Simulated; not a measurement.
# How the lattice of Ti takes up heat

Ti (space group Fm3̄m, No. 225), a = 4.006 Å. The phonons behind the curve were computed with LDA from force constants that density-functional perturbation theory gave on 4 × 4 × 4 wavevectors (a plane-wave cutoff of 1034 eV and 16 × 16 × 16 k-points).

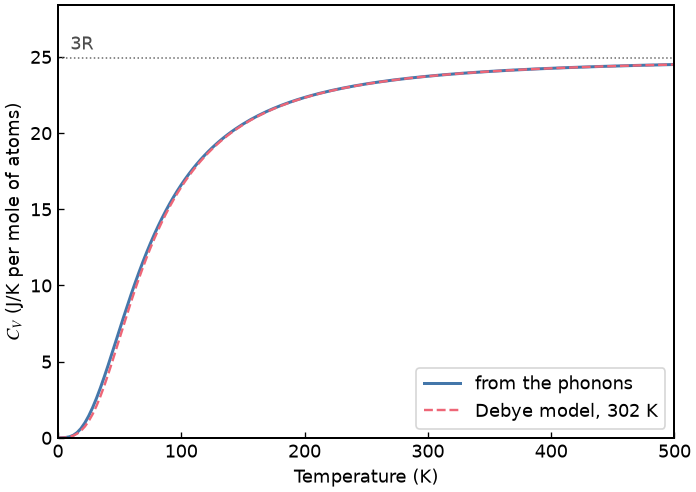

At 300 K the heat capacity is 23.7 J/K per mole of atoms, 95 % of the classical 3R = 24.9. It passes half of the classical value at 74 K. The highest phonon frequency is 240 cm⁻¹, which corresponds to 345 K: far below that temperature the stiffest modes are hardly excited. The dashed line is a Debye model with 302 K, taken from the second moment of the spectrum. It departs most near 41 K, where it is 0.6 J/K lower than the sum over the computed modes. The calculation is harmonic and at constant volume, so a measured heat capacity at constant pressure lies somewhat higher at high temperature.

Ti normally takes another structure (P6₃/mmc).

Measured cost: 63 s on 8 threads of Arm Neoverse V2, shared host (DFPT phonons, LDA, Ti, 1 atom, k-mesh 16×16×16, cutoff 1034 eV, q-mesh 4×4×4).
